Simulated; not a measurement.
# Charge state +1 of C_O in SrO (Fm-3m)

Aim: the structure, spin and electronic states of C_O in SrO (Fm-3m) with charge +1. The model is a cell of 54 host atoms with 1 O taken out and 1 C put in.

Main program and level: unnamed code; plane-wave PAW DFT, r2SCAN; relaxation and single points of a defect supercell at fixed charge in a uniform background.

## (1) Set-up

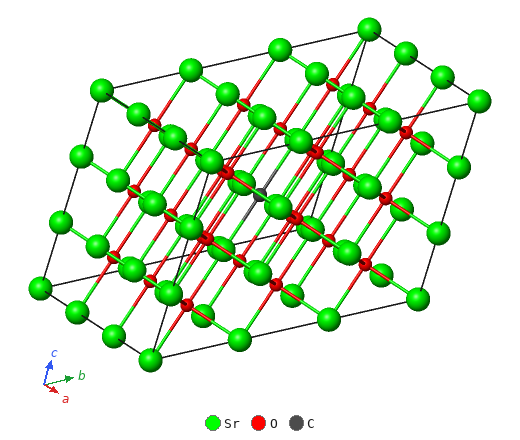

Start, viewed slightly off an axis; strontium green, oxygen red, carbon dark grey. Bonds to atoms that aren't drawn are left out. Some periodic images of atoms are drawn too.

The cell holds 54 atoms: 27 Sr, 26 O and 1 C. Its edges and angles: a = 10.947 Å, b = 10.947 Å, c = 10.947 Å, α = 60.0°, β = 60.0°, γ = 60.0°. It derives from SrO (space group Fm-3m). Nearest the centre at fractional (0.667, 0.667, 0.333): C52 at 0.00 Å, Sr27 at 2.58 Å, Sr33 at 2.58 Å, Sr31 at 2.58 Å, Sr43 at 2.58 Å, Sr45 at 2.58 Å, Sr49 at 2.58 Å, O46 at 3.65 Å. The cell carries charge +1.

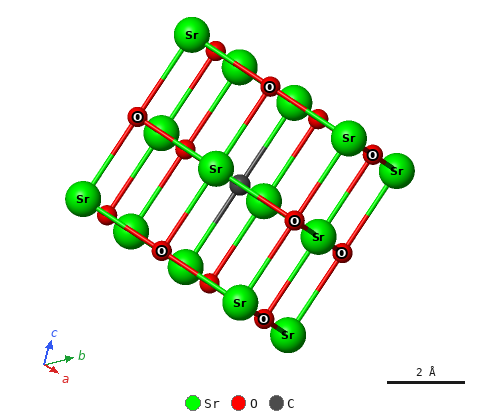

The atoms within 5 Å of the centre.

Screening for the image-charge correction: ε∞ = 3.86, ε0 = 21.43, computed on the host (DFPT, PBEsol, on the r2SCAN cell), and a cell off the functional's own equilibrium shifts the ionic part.

The cell's shortest repeat is 10.9 Å.

The run is spin-polarised, with the moment locked to 3 μB.

## (2) Relaxation, r2SCAN

Each atom starts 0.05 Å or so off its site in a random direction: a symmetric start keeps its symmetry, and would miss off-centre moves and Jahn–Teller distortions. Forces are taken at one point at (¼, ¼, ¼). The cell holds 1 electron fewer than the neutral one, with a uniform background that keeps it neutral on the whole. The moment is locked at 3 μB to get this spin state; other moments, where tried, are runs of their own.

Input file qp1_M3.relax/input.yaml:

```yaml
crystal:
  lattice:
    - [0.0, 7.74040792, 7.74040792]
    - [7.74040792, 0.0, 7.74040792]
    - [7.74040792, 7.74040792, 0.0]
  atoms:
    - { symbol: Sr, position: [0.16666667, 0.16666667, 0.16666667] }
    - { symbol: O, position: [0.0, 0.0, 0.0] }
    - { symbol: Sr, position: [0.16666667, 0.16666667, 0.5] }
    - { symbol: O, position: [0.0, 0.0, 0.33333333] }
    - { symbol: Sr, position: [0.16666667, 0.16666667, 0.83333333] }
    - { symbol: O, position: [0.0, 0.0, 0.66666667] }
    - { symbol: Sr, position: [0.16666667, 0.5, 0.16666667] }
    - { symbol: O, position: [0.0, 0.33333333, 0.0] }
    - { symbol: Sr, position: [0.16666667, 0.5, 0.5] }
    - { symbol: O, position: [0.0, 0.33333333, 0.33333333] }
    - { symbol: Sr, position: [0.16666667, 0.5, 0.83333333] }
    - { symbol: O, position: [0.0, 0.33333333, 0.66666667] }
    - { symbol: Sr, position: [0.16666667, 0.83333333, 0.16666667] }
    - { symbol: O, position: [0.0, 0.66666667, 0.0] }
    - { symbol: Sr, position: [0.16666667, 0.83333333, 0.5] }
    - { symbol: O, position: [0.0, 0.66666667, 0.33333333] }
    - { symbol: Sr, position: [0.16666667, 0.83333333, 0.83333333] }
    - { symbol: O, position: [0.0, 0.66666667, 0.66666667] }
    - { symbol: Sr, position: [0.5, 0.16666667, 0.16666667] }
    - { symbol: O, position: [0.33333333, 0.0, 0.0] }
    - { symbol: Sr, position: [0.5, 0.16666667, 0.5] }
    - { symbol: O, position: [0.33333333, 0.0, 0.33333333] }
    - { symbol: Sr, position: [0.5, 0.16666667, 0.83333333] }
    - { symbol: O, position: [0.33333333, 0.0, 0.66666667] }
    - { symbol: Sr, position: [0.5, 0.5, 0.16666667] }
    - { symbol: O, position: [0.33333333, 0.33333333, 0.0] }
    - { symbol: Sr, position: [0.5, 0.5, 0.5] }
    - { symbol: O, position: [0.33333333, 0.33333333, 0.33333333] }
    - { symbol: Sr, position: [0.5, 0.5, 0.83333333] }
    - { symbol: O, position: [0.33333333, 0.33333333, 0.66666667] }
    - { symbol: Sr, position: [0.5, 0.83333333, 0.16666667] }
    - { symbol: O, position: [0.33333333, 0.66666667, 0.0] }
    - { symbol: Sr, position: [0.5, 0.83333333, 0.5] }
    - { symbol: O, position: [0.33333333, 0.66666667, 0.33333333] }
    - { symbol: Sr, position: [0.5, 0.83333333, 0.83333333] }
    - { symbol: O, position: [0.33333333, 0.66666667, 0.66666667] }
    - { symbol: Sr, position: [0.83333333, 0.16666667, 0.16666667] }
    - { symbol: O, position: [0.66666667, 0.0, 0.0] }
    - { symbol: Sr, position: [0.83333333, 0.16666667, 0.5] }
    - { symbol: O, position: [0.66666667, 0.0, 0.33333333] }
    - { symbol: Sr, position: [0.83333333, 0.16666667, 0.83333333] }
    - { symbol: O, position: [0.66666667, 0.0, 0.66666667] }
    - { symbol: Sr, position: [0.83333333, 0.5, 0.16666667] }
    - { symbol: O, position: [0.66666667, 0.33333333, 0.0] }
    - { symbol: Sr, position: [0.83333333, 0.5, 0.5] }
    - { symbol: O, position: [0.66666667, 0.33333333, 0.33333333] }
    - { symbol: Sr, position: [0.83333333, 0.5, 0.83333333] }
    - { symbol: O, position: [0.66666667, 0.33333333, 0.66666667] }
    - { symbol: Sr, position: [0.83333333, 0.83333333, 0.16666667] }
    - { symbol: O, position: [0.66666667, 0.66666667, 0.0] }
    - { symbol: Sr, position: [0.83333333, 0.83333333, 0.5] }
    - { symbol: C, position: [0.66666667, 0.66666667, 0.33333333] }
    - { symbol: Sr, position: [0.83333333, 0.83333333, 0.83333333] }
    - { symbol: O, position: [0.66666667, 0.66666667, 0.66666667] }
  host:
    repeats: [3, 3, 3]
    atoms:
      - { symbol: Sr, position: [0.5, 0.5, 0.5] }
      - { symbol: O, position: [0.0, 0.0, 0.0] }
total_charge: 1
basis:
  ecutwfc: 500
  xc_grid: 2
hamiltonian:
  xc: r2scan
  pseudopotentials: { kind: paw, paw: { folder: soft_1 } }
kpoints:
  mp_grid: { grid: [1, 1, 1], shift: [0.25, 0.25, 0.25] }
magnetization:
  spin_polarized: true
  initial_magnetization: 3
  spin_locking: { lock_magnetization: hard }
scf:
  occupations: { method: fixed }
  max_iter: 80
output:
  forces: true
  charged_corrections:
    epsilon: 3.86
    static_epsilon: 21.43
    defect_position: [0.666667, 0.666667, 0.333333]
relax:
  f_tol: 0.02
  max_steps: 80
  random_displacement: { amplitude: 0.05, seed: 2888 }
checkpoint:
  write: "../qp1_M3.relax.run"
  compress: false
  write_wavefunctions: true
  write_every: 100000
```

Run with:

```bash
dft run input.yaml --threads 4 --pin off --max-ram 15073MiB --backend cpu --events-out ev --progress --plain --runs-dir out
```

Numbers of over 12 decimals in the logs are rounded to 6 here.

What it wrote:

```text
[... repeated set-up lines and file paths are left out, and long positions are rounded to six places ...]
Warning: This run holds its total moment fixed (magnetization.spin_locking.lock_magnetization: hard) and mixes its density by anderson or broyden (scf.mixing.algorithm, typed or taken by auto). [...]
Engine: dft, x86_64-unknown-linux-gnu
Pseudopotentials: kind: paw
Pseudopotential: Sr, paw, valence charge 10, recommended cutoff 500 eV (meta_gga), soft_1/Sr.paw
Pseudopotential: O, paw, valence charge 6, recommended cutoff 500 eV (meta_gga), soft_1/O.paw
Pseudopotential: C, paw, valence charge 4, recommended cutoff 500 eV (meta_gga), soft_1/C.paw
Functional definition: r2SCAN
  parameter k0 = 0.174
  parameter k1 = 0.065
  parameter a1 = 4.9479
  exchange = r2scan_x(k0 = k0, k1 = k1, a1 = a1)
  correlation = r2scan_c
Crystal: 54 atoms, lattice volume = 927.516 Å³
Basis set: ecut = 500 eV, 23505 PW (Γ), exchange–correlation on 160×160×160 points (8 copies of the dense FFT grid, shifted against one another)
Bands: 270, of which v1, the nominal top of the filled ones, is band 215 counted from 1 (214 counted from 0)
Symmetry: 1 space group operations
k-points: 1
Non-local potential: Sr, projectors of the file, l = 0: 3, l = 1: 2, l = 2: 2
Non-local potential: O, projectors of the file, l = 0: 2, l = 1: 2, l = 2: 1
Non-local potential: C, projectors of the file, l = 0: 2, l = 1: 2, l = 2: 1
PAW form: soft (Blöchl's): semilocal exchange-correlation on the pseudo side does not see the compensation charge
PAW frozen core: Sr, regenerated for the run's functional (the file was generated under x = pbe(κ = 0.804, μ = 0.219515), c = pbe(β = 0.066725))
PAW frozen core: O, regenerated for the run's functional (the file was generated under x = pbe(κ = 0.804, μ = 0.219515), c = pbe(β = 0.066725))
PAW frozen core: C, regenerated for the run's functional (the file was generated under x = pbe(κ = 0.804, μ = 0.219515), c = pbe(β = 0.066725))
PAW one-centre angular grid: Sr, 302 points (default); XC on 160 Gauss nodes
PAW one-centre angular grid: O, 302 points (default); XC on 160 Gauss nodes
PAW one-centre angular grid: C, 302 points (default); XC on 219 of its mesh's 2255 points in the sphere
Initial density: superposition of atomic densities (chi_scale 0.1, normalization cell, long waves kept (reshape's long-wave potential 0.32 eV rms))
Starting moments: Σ|m| = 3 μB on 54 of 54 sites
Initial wavefunctions: pseudopotential atomic-orbital guess
Functional: x = r2scan, c = r2scan; τ floored in thin density (d = 2e-4 eV/Å³)
SCF iter   1: F=—  HF=-111124.636325 eV  |F-HF|=—  |Δ(HF+E_count)|=         —  Δρ=4.86e-2 (↑4.16e-2 ↓4.86e-2)  dr2=1.10e2  dr2_τ=8.94e-1  dr2_m=4.51e-1  M=3.000 μB ∫|m|=3.150 μB  β_m=1.20  ethr=3.10e-3  ⟨swp⟩=11.0  Hψ=2502  notcnv=0  defer=108
preconditioner: auto → Resta (q_TF=auto, 2.399 Å⁻¹)  ε∞=3.2  [insulator: Δε(μ)=0.012 eV  Ē_g=15.942 eV  n_scr=180 (ndim 8)  ℏωp=23.6 eV  f_vac=0.000  ε∞_Penn≈3.2]
spin=Collinear: Resta preconditioning applied to the charge; magnetization (m = ρ↑ − ρ↓) channel mixes plain (no charge-response kernel on spin).
SCF iter   2: F=—  HF=-111111.741877 eV  |F-HF|=—  |Δ(HF+E_count)|=    1.29e1  Δρ=2.55e-2 (↑1.79e-2 ↓2.55e-2)  dr2=1.25e1  dr2_τ=7.42e-1  dr2_m=1.71e0  M=3.000 μB ∫|m|=3.552 μB  β_m=1.20  ethr=3.10e-3  ⟨swp⟩=6.5  Hψ=1066  notcnv=0  defer=108  κ⁻¹=1.0e0(r=1)
SCF iter   3: F=—  HF=-111114.030366 eV  |F-HF|=—  |Δ(HF+E_count)|=    2.29e0  Δρ=1.31e-2 (↑1.18e-2 ↓1.31e-2)  dr2=7.37e0  dr2_τ=6.38e-2  dr2_m=5.65e-2  M=3.000 μB ∫|m|=3.429 μB  β_m=1.20  ethr=2.92e-3  ⟨swp⟩=4.0  Hψ=761  notcnv=0  defer=105  κ⁻¹=2.4e-2(r=2)
SCF iter   4: F=—  HF=-111114.771359 eV  |F-HF|=—  |Δ(HF+E_count)|=   7.41e-1  Δρ=8.11e-3 (↑7.98e-3 ↓8.11e-3)  dr2=2.63e0  dr2_τ=2.20e-2  dr2_m=2.93e-2  M=3.000 μB ∫|m|=3.267 μB  β_m=1.20  ethr=1.72e-3  ⟨swp⟩=4.0  Hψ=676  notcnv=0  defer=105  κ⁻¹=7.2e-3(r=3)
SCF iter   5: F=—  HF=-111115.389467 eV  |F-HF|=—  |Δ(HF+E_count)|=   6.18e-1  Δρ=4.71e-3 (↑3.08e-3 ↓4.71e-3)  dr2=5.54e-1  dr2_τ=8.23e-3  dr2_m=2.46e-2  M=3.000 μB ∫|m|=3.185 μB  β_m=1.20  ethr=6.13e-4  ⟨swp⟩=4.5  Hψ=934  notcnv=0  defer=105  κ⁻¹=1.2e-3(r=4)
SCF iter   6: F=—  HF=-111115.466504 eV  |F-HF|=—  |Δ(HF+E_count)|=   7.70e-2  Δρ=1.89e-3 (↑1.60e-3 ↓1.89e-3)  dr2=8.74e-2  dr2_τ=1.45e-3  dr2_m=2.31e-3  M=3.000 μB ∫|m|=3.166 μB  β_m=1.20  ethr=1.29e-4  ⟨swp⟩=3.5  Hψ=844  notcnv=0  defer=107  κ⁻¹=4.5e-4(r=5)
SCF iter   7: F=—  HF=-111115.484693 eV  |F-HF|=—  |Δ(HF+E_count)|=   1.82e-2  Δρ=9.24e-4 (↑8.91e-4 ↓9.24e-4)  dr2=2.57e-2  dr2_τ=5.02e-4  dr2_m=1.52e-4  M=3.000 μB ∫|m|=3.140 μB  β_m=1.20  ethr=2.04e-5  ⟨swp⟩=4.0  Hψ=858  notcnv=0  defer=107  κ⁻¹=1.6e-4(r=6)
SCF iter   8: F=—  HF=-111115.490021 eV  |F-HF|=—  |Δ(HF+E_count)|=   5.33e-3  Δρ=5.61e-4 (↑5.19e-4 ↓5.61e-4)  dr2=6.90e-3  dr2_τ=1.44e-4  dr2_m=1.34e-4  M=3.000 μB ∫|m|=3.131 μB  β_m=1.20  ethr=5.99e-6  ⟨swp⟩=3.5  Hψ=598  notcnv=0  defer=107  κ⁻¹=1.9e-5(r=7)
SCF iter   9: F=—  HF=-111115.495737 eV  |F-HF|=—  |Δ(HF+E_count)|=   5.72e-3  Δρ=1.61e-4 (↑1.43e-4 ↓1.61e-4)  dr2=4.99e-4  dr2_τ=1.48e-5  dr2_m=1.62e-5  M=3.000 μB ∫|m|=3.133 μB  β_m=1.20  ethr=1.61e-6  ⟨swp⟩=2.0  Hψ=806  notcnv=0  defer=107  κ⁻¹=4.3e-6(r=8)
SCF iter  10: F=—  HF=-111115.496179 eV  |F-HF|=—  |Δ(HF+E_count)|=   4.42e-4  Δρ=8.25e-5 (↑7.62e-5 ↓8.25e-5)  dr2=1.03e-4  dr2_τ=3.38e-6  dr2_m=6.87e-7  M=3.000 μB ∫|m|=3.132 μB  β_m=1.20  ethr=1.16e-7  ⟨swp⟩=2.0  Hψ=754  notcnv=0  defer=107  κ⁻¹=7.3e-6(r=8)
SCF iter  11: F=—  HF=-111115.496253 eV  |F-HF|=—  |Δ(HF+E_count)|=   7.42e-5  Δρ=3.90e-5 (↑3.90e-5 ↓3.42e-5)  dr2=2.54e-5  dr2_τ=8.78e-7  dr2_m=5.65e-7  M=3.000 μB ∫|m|=3.132 μB  β_m=1.20  ethr=2.40e-8  ⟨swp⟩=2.0  Hψ=763  notcnv=0  defer=107  κ⁻¹=5.2e-6(r=8)
SCF iter  12: F=-111115.496272 eV  HF=-111115.496271 eV  |F-HF|=1.86e-6  |Δ(HF+E_count)|=   1.71e-5  Δρ=1.36e-5 (↑1.36e-5 ↓1.34e-5)  dr2=3.40e-6  dr2_τ=1.30e-7  dr2_m=2.90e-8  M=3.000 μB ∫|m|=3.132 μB  ethr=2.33e-9  ⟨swp⟩=4.0  Hψ=1622  notcnv=0
SCF 1 converged in 12 iterations: F = -111115.496272 eV  dr2 = 3.40e-6
  greatest PAW one-centre occupation: 0.989 electrons in one spin orbital (limit 2), on the Sr atom at site 30 (counted from 0), in its partial waves of l = 0
relax step   1: F+E_penalty+E_count = -111115.49627241 eV  Δ(F+E_penalty+E_count) = +0.000e0 eV  max|allowed force component| = 2.605e0 eV/Å  Δτ_max = 0.0000 Å  (12 SCF iters, dr2 threshold 1.00e-5 eV, accepted)
[... the SCF cycles and remarks between the steps are left out from here to the last step ...]
relax step   2: F+E_penalty+E_count = -111116.80023173 eV  Δ(F+E_penalty+E_count) = -1.304e0 eV  max|allowed force component| = 3.298e-1 eV/Å  Δτ_max = 0.1950 Å  (8 SCF iters, dr2 threshold 1.00e-4 eV, accepted)
relax step   3: F+E_penalty+E_count = -111116.92800356 eV  Δ(F+E_penalty+E_count) = -1.278e-1 eV  max|allowed force component| = 1.238e-1 eV/Å  Δτ_max = 0.0646 Å  (8 SCF iters, dr2 threshold 6.80e-6 eV, accepted)
relax step   4: F+E_penalty+E_count = -111116.93814200 eV  Δ(F+E_penalty+E_count) = -1.014e-2 eV  max|allowed force component| = 3.920e-3 eV/Å  Δτ_max = 0.0133 Å  (7 SCF iters, dr2 threshold 9.58e-7 eV, accepted)
iter 1 solved again at ethr=9.66e-11 eV; its pass at ethr=3.10e-3 eV (dr2=4.15e-7 eV) is discarded
SCF iter   1: F=—  HF=-111116.938142 eV  |F-HF|=—  |Δ(HF+E_count)|=         —  Δρ=3.97e-6 (↑3.83e-6 ↓3.97e-6)  dr2=4.15e-7  dr2_τ=9.73e-9  dr2_m=4.34e-9  M=3.000 μB ∫|m|=3.096 μB  β_m=1.20  ethr=9.66e-11  ⟨swp⟩=1.0  Hψ=1423  notcnv=0  defer=104
SCF iter   2: F=—  HF=-111116.938142 eV  |F-HF|=—  |Δ(HF+E_count)|=   1.07e-7  Δρ=2.87e-6 (↑2.87e-6 ↓2.86e-6)  dr2=2.27e-7  dr2_τ=4.83e-9  dr2_m=2.52e-10  M=3.000 μB ∫|m|=3.096 μB  β_m=1.20  ethr=9.66e-11  ⟨swp⟩=2.0  Hψ=447  notcnv=0  defer=104  κ⁻¹=1.0e0(r=1)
SCF iter   3: F=-111116.938142 eV  HF=-111116.938142 eV  |F-HF|=1.39e-8  |Δ(HF+E_count)|=   1.49e-7  Δρ=9.73e-7 (↑9.19e-7 ↓9.73e-7)  dr2=2.75e-8  dr2_τ=4.52e-10  dr2_m=8.22e-10  M=3.000 μB ∫|m|=3.096 μB  ethr=2.33e-11  ⟨swp⟩=2.5  Hψ=1770  notcnv=0
SCF 5 converged in 3 iterations: F = -111116.938142 eV  dr2 = 2.75e-8
relax step   5: F+E_penalty+E_count = -111116.93814212 eV  Δ(F+E_penalty+E_count) = -1.161e-7 eV  max|allowed force component| = 3.977e-3 eV/Å  Δτ_max = 0.0000 Å  (3 SCF iters, accepted)
NSCF: frozen V_eff on 1 k-points
the band table was solved once a step of the walk had ended and its energy, with any forces and stress, was formed, with the checks that follow a solve (2820 applications of the Hamiltonian). They found nothing against the state; [...]
iter 1 solved again at ethr=6.44e-12 eV; its pass at ethr=3.10e-3 eV (dr2=2.76e-8 eV) is discarded
SCF iter   1: F=—  HF=-111116.938142 eV  |F-HF|=—  |Δ(HF+E_count)|=         —  Δρ=9.75e-7 (↑9.22e-7 ↓9.75e-7)  dr2=2.76e-8  dr2_τ=4.54e-10  dr2_m=8.22e-10  M=3.000 μB ∫|m|=3.096 μB  β_m=1.20  ethr=6.44e-12  ⟨swp⟩=2.0  Hψ=1849  notcnv=0
SCF iter   2: F=-111116.938142 eV  HF=-111116.938142 eV  |F-HF|=1.01e-8  |Δ(HF+E_count)|=   6.59e-9  Δρ=6.91e-7 (↑6.78e-7 ↓6.91e-7)  dr2=1.63e-8  dr2_τ=2.03e-10  dr2_m=5.22e-11  M=3.000 μB ∫|m|=3.096 μB  ethr=6.42e-12  ⟨swp⟩=3.0  Hψ=982  notcnv=0
SCF 6 converged in 2 iterations: F = -111116.938142 eV  dr2 = 1.63e-8
NSCF: frozen V_eff on 1 k-points
the band table was solved once a step of the walk had ended and its energy, with any forces and stress, was formed, with the checks that follow a solve (1936 applications of the Hamiltonian). They found nothing against the state; [...]
SCF converged after 2 iterations
Stability not checked: this state was not tested for a lower state beside it, because the mixer in use, unlike msr1, does not test its closes by its own steps (another_mixer; see scf.mixing.algorithm and scf.lower_state_search)
Magnetization: 3.0000 μB (216.0000 up, 213.0000 down)
Absolute magnetization: 3.0942 μB (∫|ρ↑−ρ↓|, with the PAW one-centre terms)
Spin contamination: 0.0092 ħ² per cell (⟨S²⟩ above its minimum at these occupations)
Per-site moments (μB) at R_I (Å): [(-0.000223837, 1.061668), (0.020168, 1.006204), (-0.000223862, 1.061494), [... 51 left out ...]
Free energy (F): -111116.938142 eV
Harris-Foulkes:  -111116.938142 eV  (|F-HF|=1.01e-8)
Internal energy: -111116.938142 eV  (E = F + TS)
E sigma→0 (E₀):  -111116.938142 eV
Fermi energy:    7.506529 (↑ 7.504403, ↓ 7.506529) eV
--- Per-component energies (eV) ---
  E_band       = -1907.318064
  E_kinetic    = 10853.484666
  E_local      = -23849.386773  (includes V_loc(G=0)·N_el)
  E_nonlocal   = 7646.678174
  E_hartree    = 6376.641671
  E_xc         = -6393.772937
  E_vxc        = -7394.413575  (∫ρ·V_xc dr)
  E_paw        = -77596.437075  (= ΣΔE_a)
  E_vpaw       = -2340.082121  (= ΣTr[D̂ρ^β])
  E_aug_tail   = 0.007277  (compensation charges beyond the density's cutoff)
  E_vtau       = 423.111309  (kinetic-family band-sum trace: ∫τ·v_τ [+ j·A + Jᵃ·Aᵃ] dr)
  E_ewald      = -28149.354925
  E_core_change = -4.798221  (= ΣΔE_core)
  E_smearing   = -0.000000  (= −TS)
  E_closure    = -0.000000  (closes the sum)
  E_deformation_potential = 18.607067  (in the stress; not in F)
  Σ components = -111116.938142   (vs F -111116.938142, Δ=0.00e0)
--- Forces (eV/Å), atoms counted from 1 ---
  atom   1  Sr     0.00009201     0.00054106     0.00096602
  atom   2  O     -0.00245591    -0.00087166    -0.00393388
  [... 24 atoms left out ...]
  atom  27  Sr    -0.00007031     0.00316009     0.00026729
  [... 3 atoms left out ...]
  atom  31  Sr     0.00078370     0.00031367    -0.00005100
  [... 1 atom left out ...]
  atom  33  Sr    -0.00056680     0.00265922     0.00052292
  [... 2 atoms left out ...]
  atom  36  O     -0.00234018     0.00039944    -0.00077902
  [... 6 atoms left out ...]
  atom  43  Sr     0.00024030     0.00102306    -0.00113214
  [... 1 atom left out ...]
  atom  45  Sr     0.00116568     0.00284671    -0.00014634
  [... 2 atoms left out ...]
  atom  48  O     -0.00180116    -0.00071144     0.00087256
  atom  49  Sr     0.00247841     0.00140725    -0.00079728
  [... 2 atoms left out ...]
  atom  52  C      0.00013574    -0.00177653    -0.00316199
  [... 1 atom left out ...]
  atom  54  O     -0.00052977     0.00011325     0.00027121
  max |Σ_I F_I| component: 3.27e-3 eV/Å
--- Charged-cell corrections in eV (Makov–Payne, q = +1.000 e, ε = 21.430) ---
  F (periodic)     = -111116.938142  (uncorrected; the corrections below are reported, never added to it)
  E_corr1          = +0.099502  (monopole, q²α_M/2εL)
  F Makov-Payne    = -111116.838640  (F + E_corr1; no measured alignment; for a localised charge, not one spread in a band: unchecked)
  no potential alignment in this run, which stands beside a crystal: run the host's input off dft write-host-input, and read the two finished runs by dft place-levels (neither reads a slab, a wire or a sheet, whose cell leaves a vacuum)
--- Band table (eV) ---
  k-point 0 ↑: bands = ["-25.8558", "-25.8216", "-25.8145", "-25.8140", [... 262 left out ...] "15.5606", "15.5953", "15.5955", "15.7614"]
  k-point 0 ↓: bands = ["-25.8361", "-25.8003", "-25.7918", "-25.7913", [... 262 left out ...] "15.5856", "15.6162", "15.6165", "15.9277"]
--- Relaxed structure (5 steps of the walk, 5 accepted, 0 SCFs on fresh bases) ---
  F+E_penalty+E_count = -111116.93814212 eV   max|allowed force component| = 3.977e-3 eV/Å
  atoms:
    - { symbol: Sr, position: [0.166906, 0.166877, 0.167094] }
    - { symbol: O, position: [0.000967, 0.000972, -0.001187] }
    [... 24 atoms left out ...]
    - { symbol: Sr, position: [0.490437, 0.490455, 0.509260] }
    [... 3 atoms left out ...]
    - { symbol: Sr, position: [0.490478, 0.843224, 0.156470] }
    [... 1 atom left out ...]
    - { symbol: Sr, position: [0.490555, 0.843359, 0.509381] }
    [... 2 atoms left out ...]
    - { symbol: O, position: [0.334852, 0.666920, 0.665005] }
    [... 6 atoms left out ...]
    - { symbol: Sr, position: [0.843255, 0.490449, 0.156467] }
    [... 1 atom left out ...]
    - { symbol: Sr, position: [0.843360, 0.490545, 0.509389] }
    [... 2 atoms left out ...]
    - { symbol: O, position: [0.666863, 0.334884, 0.665033] }
    - { symbol: Sr, position: [0.843441, 0.843362, 0.156522] }
    [... 2 atoms left out ...]
    - { symbol: C, position: [0.666991, 0.666916, 0.332915] }
    [... 1 atom left out ...]
    - { symbol: O, position: [0.666912, 0.666898, 0.664977] }
```

Wall time 2.6 min (4 threads of Intel Xeon Platinum 8223CL at 3.00GHz (Skylake/Cascade Lake), shared host); peak memory 3.9 GiB; 10 min of CPU time.

[end of part 1 of 2]

[Logs are printed without paths, hosts, clocks, repeated set-up lines and the standing remarks that a program may print on its own settings, such as how far it seeks lower states.]

[Hosts, paths, dates, database ids (printed as entryN), source tags and the programs' standing remarks are cut or masked in the printed files.]

[A defect's name tells the site on which it was built; relaxed atoms can leave that site.]

[For some hosts the program warned that the k-mesh of the response run may be too coarse for force constants and the static dielectric constant; such warnings are not shown here.]
